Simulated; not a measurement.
# Preparing Cs2S (Pnma) as a host crystal, part 2 of 3

Aim: the runs on the perfect crystal Cs2S (Pnma) that a defect calculation needs first.

Plane-wave PAW DFT, LDA; single point of the host's primitive cell on a dense mesh (the session's first sound run).

So far: Starting point; Primitive cell on a dense mesh; Self-consistent run.

## (4) Defect free supercell relaxed from its symmetric sites

This cell, the one that will hold the defects, is built from the relaxed host. Its coarser k-points can move the atoms a little, so it is relaxed from the symmetric sites, as the reference for the test of stability.

This step: plane-wave PAW DFT, LDA; relaxation of the defect-free supercell from its symmetric sites.

The input, pristine.symmetric/input.yaml:

```yaml
crystal:
  lattice:
    - [-8.2428210144, 5.1862888707, 10.1080324961]
    - [8.2428210144, -5.1862888707, 10.1080324961]
    - [8.2428210144, 5.1862888707, -10.1080324961]
  atoms:
    - { symbol: Cs, position: [0.037412679, 0.3976865514, 0.1102738724] }
    - { symbol: Cs, position: [0.037412679, 0.8976865514, 0.6102738724] }
    - { symbol: Cs, position: [0.537412679, 0.3976865514, 0.6102738724] }
    - { symbol: Cs, position: [0.537412679, 0.8976865514, 0.1102738724] }
    - { symbol: Cs, position: [0.462587321, 0.1023134486, 0.8897261276] }
    - { symbol: Cs, position: [0.462587321, 0.6023134486, 0.3897261276] }
    - { symbol: Cs, position: [0.962587321, 0.1023134486, 0.3897261276] }
    - { symbol: Cs, position: [0.962587321, 0.6023134486, 0.8897261276] }
    - { symbol: Cs, position: [0.462587321, 0.0728611935, 0.3602738724] }
    - { symbol: Cs, position: [0.462587321, 0.5728611935, 0.8602738724] }
    - { symbol: Cs, position: [0.962587321, 0.0728611935, 0.8602738724] }
    - { symbol: Cs, position: [0.962587321, 0.5728611935, 0.3602738724] }
    - { symbol: Cs, position: [0.037412679, 0.4271388065, 0.6397261276] }
    - { symbol: Cs, position: [0.037412679, 0.9271388065, 0.1397261276] }
    - { symbol: Cs, position: [0.537412679, 0.4271388065, 0.1397261276] }
    - { symbol: Cs, position: [0.537412679, 0.9271388065, 0.6397261276] }
    - { symbol: Cs, position: [0.3388394548, 0.1406471768, 0.551807722] }
    - { symbol: Cs, position: [0.3388394548, 0.6406471768, 0.051807722] }
    - { symbol: Cs, position: [0.8388394548, 0.1406471768, 0.051807722] }
    - { symbol: Cs, position: [0.8388394548, 0.6406471768, 0.551807722] }
    - { symbol: Cs, position: [0.1611605452, 0.3593528232, 0.448192278] }
    - { symbol: Cs, position: [0.1611605452, 0.8593528232, 0.948192278] }
    - { symbol: Cs, position: [0.6611605452, 0.3593528232, 0.948192278] }
    - { symbol: Cs, position: [0.6611605452, 0.8593528232, 0.448192278] }
    - { symbol: Cs, position: [0.1611605452, 0.2129682672, 0.801807722] }
    - { symbol: Cs, position: [0.1611605452, 0.7129682672, 0.301807722] }
    - { symbol: Cs, position: [0.6611605452, 0.2129682672, 0.301807722] }
    - { symbol: Cs, position: [0.6611605452, 0.7129682672, 0.801807722] }
    - { symbol: Cs, position: [0.3388394548, 0.2870317328, 0.198192278] }
    - { symbol: Cs, position: [0.3388394548, 0.7870317328, 0.698192278] }
    - { symbol: Cs, position: [0.8388394548, 0.2870317328, 0.698192278] }
    - { symbol: Cs, position: [0.8388394548, 0.7870317328, 0.198192278] }
    - { symbol: S, position: [0.1811960219, 0.4351406676, 0.0039446457] }
    - { symbol: S, position: [0.1811960219, 0.9351406676, 0.5039446457] }
    - { symbol: S, position: [0.6811960219, 0.4351406676, 0.5039446457] }
    - { symbol: S, position: [0.6811960219, 0.9351406676, 0.0039446457] }
    - { symbol: S, position: [0.3188039781, 0.0648593324, 0.9960553543] }
    - { symbol: S, position: [0.3188039781, 0.5648593324, 0.4960553543] }
    - { symbol: S, position: [0.8188039781, 0.0648593324, 0.4960553543] }
    - { symbol: S, position: [0.8188039781, 0.5648593324, 0.9960553543] }
    - { symbol: S, position: [0.3188039781, 0.3227486238, 0.7539446457] }
    - { symbol: S, position: [0.3188039781, 0.8227486238, 0.2539446457] }
    - { symbol: S, position: [0.8188039781, 0.3227486238, 0.2539446457] }
    - { symbol: S, position: [0.8188039781, 0.8227486238, 0.7539446457] }
    - { symbol: S, position: [0.1811960219, 0.1772513762, 0.2460553543] }
    - { symbol: S, position: [0.1811960219, 0.6772513762, 0.7460553543] }
    - { symbol: S, position: [0.6811960219, 0.1772513762, 0.7460553543] }
    - { symbol: S, position: [0.6811960219, 0.6772513762, 0.2460553543] }
basis:
  ecutwfc: 340
  xc_grid: 2
hamiltonian:
  xc: lda
kpoints:
  mp_grid: { grid: [1, 1, 1] }
scf:
  occupations: { method: fermi_dirac, width: 0.01 }
  max_iter: 80
output:
  forces: true
relax:
  f_tol: 0.01
  max_steps: 60
  escape_saddle: false
checkpoint:
  write: "../pristine.symmetric.run"
  compress: false
  write_wavefunctions: false
  write_every: 100000
```

Command:

```
$ dft run input.yaml --threads 4 --pin off --max-ram 7536MiB --backend cpu --events-out ev --progress --plain --runs-dir out
```

Numbers of over 12 decimals in the logs are rounded to 6 here.

The program printed:

```text
[... repeated set-up lines and file paths are left out, and long positions are rounded to six places ...]
[...]
Crystal: 48 atoms, lattice volume = 1728.459 Å³
Basis set: ecut = 340 eV, 24601 PW (Γ), exchange–correlation on 180×180×180 points (8 copies of the dense FFT grid, shifted against one another)
Bands: 240, of which v1, the nominal top of the filled ones, is band 192 counted from 1 (191 counted from 0)
Symmetry: 32 space group operations
[...]
k-points: 1
[...]
SCF iter   1: F=—  HF=-190122.440736 eV  |F-HF|=—  |Δ(HF+E_count)|=         —  Δρ=4.41e-3  dr2=5.39e-1  ethr=1.77e-3  ⟨swp⟩=9.0  Hψ=1154  notcnv=0  defer=29
[...]
SCF iter   6: F=-190122.292310 eV  HF=-190122.292310 eV  |F-HF|=1.28e-8  |Δ(HF+E_count)|=   4.50e-6  Δρ=2.58e-6  dr2=1.75e-7  ethr=6.51e-10  ⟨swp⟩=4.0  Hψ=637  notcnv=0
SCF 1 converged in 6 iterations: F = -190122.292310 eV  dr2 = 1.75e-7
[...]
relax step   1: F+E_penalty+E_count = -190122.29230999 eV  Δ(F+E_penalty+E_count) = +0.000e0 eV  max|allowed force component| = 2.941e-2 eV/Å  Δτ_max = 0.0000 Å  (6 SCF iters, dr2 threshold 2.50e-6 eV, accepted)
[... the SCF cycles and remarks between the steps are left out from here to the last step ...]
relax step   2: F+E_penalty+E_count = -190122.29923111 eV  Δ(F+E_penalty+E_count) = -6.921e-3 eV  max|allowed force component| = 1.204e-2 eV/Å  Δτ_max = 0.0099 Å  (6 SCF iters, accepted)
SCF iter   1: F=—  HF=-190122.300538 eV  |F-HF|=—  |Δ(HF+E_count)|=         —  Δρ=1.62e-4  dr2=5.33e-4  ethr=1.79e-6  ⟨swp⟩=6.0  Hψ=666  notcnv=0  defer=40
[...]
SCF iter   5: F=-190122.300760 eV  HF=-190122.300760 eV  |F-HF|=6.66e-9  |Δ(HF+E_count)|=   4.95e-8  Δρ=1.18e-6  dr2=4.07e-8  ethr=2.60e-11  ⟨swp⟩=4.0  Hψ=788  notcnv=0
SCF 3 converged in 5 iterations: F = -190122.300760 eV  dr2 = 4.07e-8
relax step   3: F+E_penalty+E_count = -190122.30075966 eV  Δ(F+E_penalty+E_count) = -1.529e-3 eV  max|allowed force component| = 3.530e-3 eV/Å  Δτ_max = 0.0084 Å  (5 SCF iters, accepted)
SCF converged after 5 iterations
Free energy (F): -190122.300760 eV
[...]
Internal energy: -190122.300760 eV  (E = F + TS)
E sigma→0 (E₀):  -190122.300760 eV
Fermi energy:    6.854563 eV
[...]
--- Forces (eV/Å), atoms counted from 1 ---
  atom   1  Cs     0.00252415    -0.00000000     0.00131057
  atom   2  Cs     0.00252415    -0.00000000     0.00131057
  atom   3  Cs     0.00252415    -0.00000000     0.00131057
  atom   4  Cs     0.00252415     0.00000000     0.00131057
  atom   5  Cs    -0.00252415    -0.00000000    -0.00131057
  atom   6  Cs    -0.00252415     0.00000000    -0.00131057
  atom   7  Cs    -0.00252415     0.00000000    -0.00131057
  atom   8  Cs    -0.00252415     0.00000000    -0.00131057
  atom   9  Cs     0.00252415    -0.00000000    -0.00131057
  atom  10  Cs     0.00252415    -0.00000000    -0.00131057
  atom  11  Cs     0.00252415    -0.00000000    -0.00131057
  atom  12  Cs     0.00252415    -0.00000000    -0.00131057
  atom  13  Cs    -0.00252415     0.00000000     0.00131057
  atom  14  Cs    -0.00252415    -0.00000000     0.00131057
  atom  15  Cs    -0.00252415     0.00000000     0.00131057
  atom  16  Cs    -0.00252415     0.00000000     0.00131057
  atom  17  Cs    -0.00029499     0.00000000    -0.00078881
  atom  18  Cs    -0.00029499    -0.00000000    -0.00078881
  atom  19  Cs    -0.00029499    -0.00000000    -0.00078881
  atom  20  Cs    -0.00029499     0.00000000    -0.00078881
  atom  21  Cs     0.00029499    -0.00000000     0.00078881
  atom  22  Cs     0.00029499    -0.00000000     0.00078881
  atom  23  Cs     0.00029499    -0.00000000     0.00078881
  atom  24  Cs     0.00029499    -0.00000000     0.00078881
  atom  25  Cs    -0.00029499     0.00000000     0.00078881
  atom  26  Cs    -0.00029499     0.00000000     0.00078881
  atom  27  Cs    -0.00029499    -0.00000000     0.00078881
  atom  28  Cs    -0.00029499     0.00000000     0.00078881
  atom  29  Cs     0.00029499    -0.00000000    -0.00078881
  atom  30  Cs     0.00029499    -0.00000000    -0.00078881
  atom  31  Cs     0.00029499    -0.00000000    -0.00078881
  atom  32  Cs     0.00029499     0.00000000    -0.00078881
  atom  33  S      0.00352990    -0.00000000    -0.00122832
  atom  34  S      0.00352990     0.00000000    -0.00122832
  atom  35  S      0.00352990    -0.00000000    -0.00122832
  atom  36  S      0.00352990     0.00000000    -0.00122832
  atom  37  S     -0.00352990    -0.00000000     0.00122832
  atom  38  S     -0.00352990    -0.00000000     0.00122832
  atom  39  S     -0.00352990     0.00000000     0.00122832
  atom  40  S     -0.00352990     0.00000000     0.00122832
  atom  41  S      0.00352990    -0.00000000     0.00122832
  atom  42  S      0.00352990     0.00000000     0.00122832
  atom  43  S      0.00352990    -0.00000000     0.00122832
  atom  44  S      0.00352990     0.00000000     0.00122832
  atom  45  S     -0.00352990    -0.00000000    -0.00122832
  atom  46  S     -0.00352990     0.00000000    -0.00122832
  atom  47  S     -0.00352990     0.00000000    -0.00122832
  atom  48  S     -0.00352990     0.00000000    -0.00122832
  max |Σ_I F_I| component: 2.39e-18 eV/Å
--- Relaxed structure (3 steps of the walk, 3 accepted, 0 SCFs on fresh bases) ---
  F+E_penalty+E_count = -190122.30075966 eV   max|allowed force component| = 3.530e-3 eV/Å
  atoms:
    - { symbol: Cs, position: [0.038211, 0.398996, 0.110785] }
    - { symbol: Cs, position: [0.038211, 0.898996, 0.610785] }
    - { symbol: Cs, position: [0.538211, 0.398996, 0.610785] }
    - { symbol: Cs, position: [0.538211, 0.898996, 0.110785] }
    - { symbol: Cs, position: [0.461789, 0.101004, 0.889215] }
    - { symbol: Cs, position: [0.461789, 0.601004, 0.389215] }
    - { symbol: Cs, position: [0.961789, 0.101004, 0.389215] }
    - { symbol: Cs, position: [0.961789, 0.601004, 0.889215] }
    - { symbol: Cs, position: [0.461789, 0.072574, 0.360785] }
    - { symbol: Cs, position: [0.461789, 0.572574, 0.860785] }
    - { symbol: Cs, position: [0.961789, 0.072574, 0.860785] }
    - { symbol: Cs, position: [0.961789, 0.572574, 0.360785] }
    - { symbol: Cs, position: [0.038211, 0.427426, 0.639215] }
    - { symbol: Cs, position: [0.038211, 0.927426, 0.139215] }
    - { symbol: Cs, position: [0.538211, 0.427426, 0.139215] }
    - { symbol: Cs, position: [0.538211, 0.927426, 0.639215] }
    - { symbol: Cs, position: [0.338422, 0.140979, 0.552557] }
    - { symbol: Cs, position: [0.338422, 0.640979, 0.052557] }
    - { symbol: Cs, position: [0.838422, 0.140979, 0.052557] }
    - { symbol: Cs, position: [0.838422, 0.640979, 0.552557] }
    - { symbol: Cs, position: [0.161578, 0.359021, 0.447443] }
    - { symbol: Cs, position: [0.161578, 0.859021, 0.947443] }
    - { symbol: Cs, position: [0.661578, 0.359021, 0.947443] }
    - { symbol: Cs, position: [0.661578, 0.859021, 0.447443] }
    - { symbol: Cs, position: [0.161578, 0.214135, 0.802557] }
    - { symbol: Cs, position: [0.161578, 0.714135, 0.302557] }
    - { symbol: Cs, position: [0.661578, 0.214135, 0.302557] }
    - { symbol: Cs, position: [0.661578, 0.714135, 0.802557] }
    - { symbol: Cs, position: [0.338422, 0.285865, 0.197443] }
    - { symbol: Cs, position: [0.338422, 0.785865, 0.697443] }
    - { symbol: Cs, position: [0.838422, 0.285865, 0.697443] }
    - { symbol: Cs, position: [0.838422, 0.785865, 0.197443] }
    - { symbol: S, position: [0.181674, 0.435154, 0.003480] }
    - { symbol: S, position: [0.181674, 0.935154, 0.503480] }
    - { symbol: S, position: [0.681674, 0.435154, 0.503480] }
    - { symbol: S, position: [0.681674, 0.935154, 0.003480] }
    - { symbol: S, position: [0.318326, 0.064846, 0.996520] }
    - { symbol: S, position: [0.318326, 0.564846, 0.496520] }
    - { symbol: S, position: [0.818326, 0.064846, 0.496520] }
    - { symbol: S, position: [0.818326, 0.564846, 0.996520] }
    - { symbol: S, position: [0.318326, 0.321806, 0.753480] }
    - { symbol: S, position: [0.318326, 0.821806, 0.253480] }
    - { symbol: S, position: [0.818326, 0.321806, 0.253480] }
    - { symbol: S, position: [0.818326, 0.821806, 0.753480] }
    - { symbol: S, position: [0.181674, 0.178194, 0.246520] }
    - { symbol: S, position: [0.181674, 0.678194, 0.746520] }
    - { symbol: S, position: [0.681674, 0.178194, 0.746520] }
    - { symbol: S, position: [0.681674, 0.678194, 0.246520] }
```

Run time: 10 s. Hardware: 4 threads of Intel Xeon Platinum 8488C (Sapphire Rapids), shared host; peak memory 1.3 GiB; 36 s of CPU time.

Step by step:

```csv
step,energy less that of the first step (eV),largest force component (eV/Å)
1,0.0000,0.0294
2,-0.0069,0.0120
3,-0.0085,0.0035
```

Forces are held to the 32 operations that the run works with; a distortion that breaks them can't arise in this run.

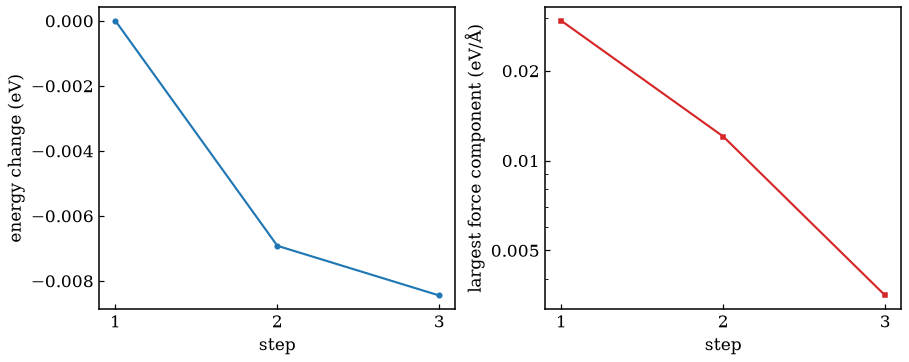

Energy and largest force along the relaxation.

The atoms that moved most (Å):

```
atom      dx     dy      dz  length
Cs12   0.008  0.000  -0.016   0.018
Cs15  -0.008  0.000   0.016   0.018
 Cs9   0.008  0.000  -0.016   0.018
Cs14  -0.008  0.000   0.016   0.018
Cs13  -0.008  0.000   0.016   0.018
Cs10   0.008  0.000  -0.016   0.018
Cs11   0.008  0.000  -0.016   0.018
Cs16  -0.008  0.000   0.016   0.018
```

(Continued in part 3 of 3.)

[Logs are printed without paths, hosts, clocks, repeated set-up lines and the standing remarks that a program may print on its own settings, such as how far it seeks lower states.]

[Hosts, paths, dates, database ids (printed as entryN), source tags and the programs' standing remarks are cut or masked in the printed files.]

[Runs of the host that timed out are not shown.]

[For some hosts the program warned that the k-mesh of the response run may be too coarse for force constants and the static dielectric constant; such warnings are not always shown.]

[The program warned that the k-mesh of a response run behind this text may be too coarse: force constants, and the static dielectric constant and all else formed from them, are not shown converged.]
